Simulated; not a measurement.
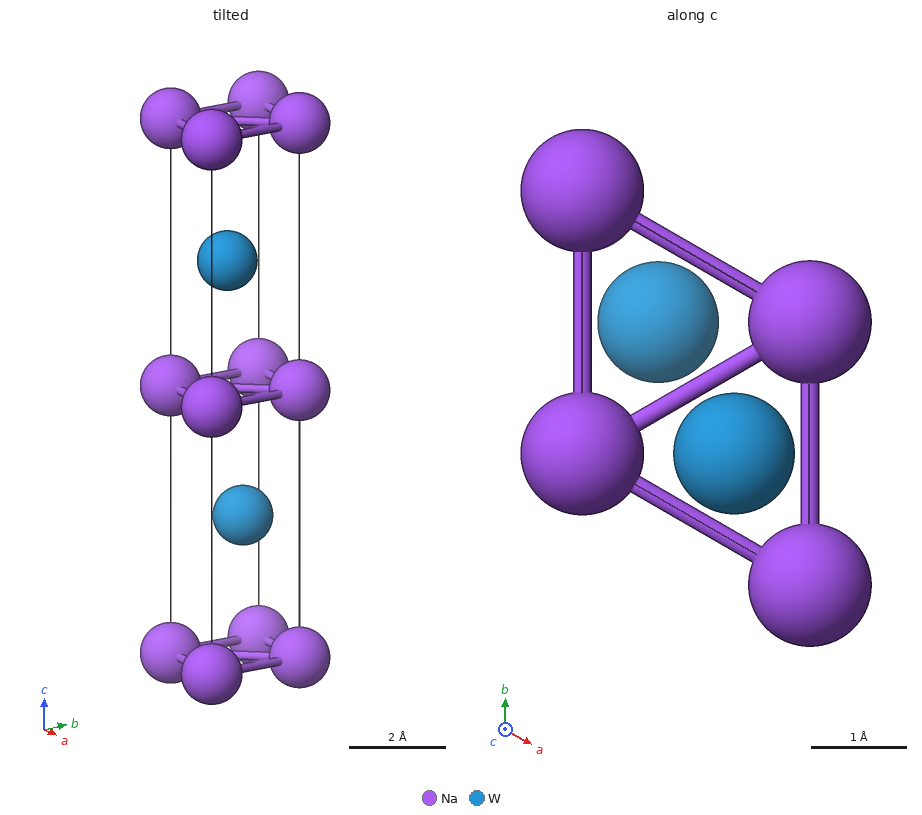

An orthographic ball-and-stick view of the structure, slightly off an axis and along the c axis. One conventional unit cell is framed, with atoms on its boundary repeated. Cell: a = 2.77 Å, b = 2.77 Å, c = 11.41 Å, α = 90.00°, β = 90.00°, γ = 120.00°.

The model was built from a structure type filled with these elements by a generator (whether the compound takes this form wasn't checked). Earlier steps of the study may have refined or changed the cell and positions. It went into a calculation with the program.

Notes on the structure:

The material is NaW. The atoms follow space group P6_3/mmc (No. 194); the Bravais lattice is primitive hexagonal. Prototype: nickel arsenide (NiAs) type. It has 4 atoms to the cell (2 Na, 2 W). About every Na there are six Na at about 2.8 Å. The coordination shell of W holds six W at about 2.8 Å. The bonds build Na and W layers parallel to (001).

The calculation used an electronic-structure code, DFT PBE, scalar-relativistic, plane waves, PAW, with a basis cut at 420 eV, k-mesh 18×18×4, Gaussian smearing of 0.1 eV, no spin polarisation.

Is it conducting or gapped at this level?

A metal: bands cross the Fermi level.

What are the atomic charges by Bader's partition?

Na +0.67 e; W -0.67 e.

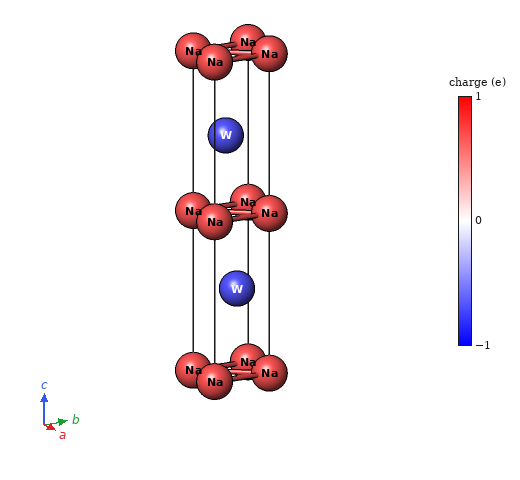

The atoms coloured by those charges. The run's cell of 4 atoms is drawn.

Are forces and stress small enough to call this relaxed?

Yes. All forces vanish to within 0.01 eV/Å. The pressure is 0.0 GPa, close to zero.

Time and hardware: the PBE single point behind this (4 atoms in its input) took 49 s (wall time) on one thread of Arm Neoverse V2, with a peak memory of 0.51 GiB. Launch command: `dft run input.yaml --threads 1 --pin off --max-ram 2560MiB --backend cpu --events-out ev --progress --plain --runs-dir out`. The host was shared with other jobs. The program was a development build.
